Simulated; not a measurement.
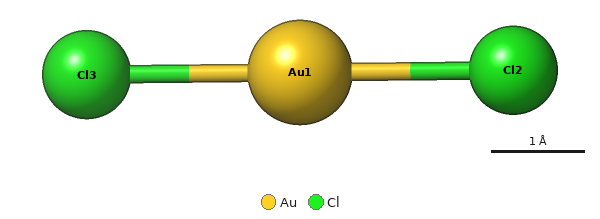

**Figure 1.** The structure (ball-and-stick view, seen at a tilt; atoms are numbered from 1 in the order of the input). Sticks mark near contacts. Bond lengths as drawn: Au–Cl 2.32 Å.

**Single-point calculation, with input and output: AuCl$_{2}$**

- system: AuCl$_{2}$, multiplicity 2
- method: UKS PBE0-D4/def2-SVP

The geometry comes from this level: B3LYP-D4/def2-TZVPD.

### Input file
```yaml
crystal:
  periodic: [false, false, false]
  atoms:
    - {symbol: Au, position_ang: [0.000028, 0.000013, 0.000006]}
    - {symbol: Cl, position_ang: [-0.017331, -0.021733, 2.320029]}
    - {symbol: Cl, position_ang: [0.017303, 0.021711, -2.320035]}
basis:
  gaussian: {orbitals: def2-SVP}
magnetization: {spin_polarized: true, initial_magnetization: 1}
hamiltonian: {xc: pbe0, dispersion: d4}
output: {orbitals: {seedname: orbitals}}
```

Run on 4 threads of Arm Neoverse V2, 23 GiB of memory available, shared host.

Run as:
```bash
dft run in.yaml --threads 4 --pin off --events-out ev --progress --plain --max-ram 3916MiB
```

### Log
```
Functional definition: PBE0
  name "PBE0"
  cite "Adamo & Barone, J. Chem. Phys. 110, 6158 (1999) doi:10.1063/1.478522"
  cite "Perdew, Burke & Ernzerhof, Phys. Rev. Lett. 77, 3865 (1996) doi:10.1103/PhysRevLett.77.3865"
  parent pbe
  parameter a = 0.25
  parameter kappa = 0.804
  parameter beta = 0.06672455060314922
  exchange = (1 - a)*pbe_x(kappa = kappa, mu = beta*pi^2/3) + a*exact_x
  correlation = pbe_c(beta = beta)
642 factors; integrals over basis functions are off by at most 3.7e-4 eV
mean field evaluation 1: about -28722.7131 eV, gradient 5.9e0 eV
mean field evaluation 2: about -28722.8365 eV, gradient 3.8e0 eV
mean field evaluation 4: about -28722.9045 eV, gradient 9.0e-1 eV
mean field evaluation 8: about -28723.0415 eV, gradient 3.4e-2 eV
mean field evaluation 16: about -28723.0415 eV, gradient 3.5e-5 eV
mean field evaluation 32: about -28723.0415 eV, gradient 2.2e-6 eV
mean field -28723.04146277 eV, -1055.5523045801 hartree, gradient 5.2e-6 eV, S^2 0.754077; 4 other end points of the search recorded, 0 dependent functions left out
reference -28723.04148919 eV, -1055.5523055510 hartree; 27, 26 occupied and 41, 42 virtual orbitals, 642 factors
Total energy: -28723.11107922 eV, -1055.5548629375 hartree
```

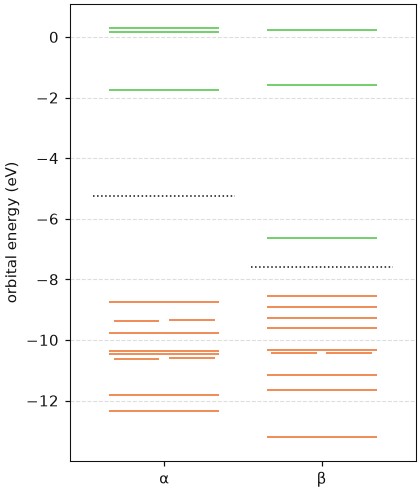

**Figure 2.** Orbital energies near the frontier for α and β spins; the dotted line parts filled from empty levels, and levels within 0.02 eV of each other stand side by side. α: highest filled −8.75 eV, lowest empty −1.75 eV, 7.00 eV apart; β: highest filled −8.56 eV, lowest empty −6.64 eV, 1.92 eV apart.

### Summary

| quantity | value |
| --- | --- |
| outcome | converged |
| total energy | −28723.1111 eV |
| mean-field energy | −28723.0415 eV |
| dispersion energy | −0.0696 eV |
| ⟨S²⟩ | 0.754 |
| SCF solution under orbital rotations | stable |
| HOMO (either spin) | −8.56 eV |
| LUMO (either spin) | −6.64 eV |
| wall time | 12 s (CPU time 43 s) |
| peak memory | 0.24 GiB |
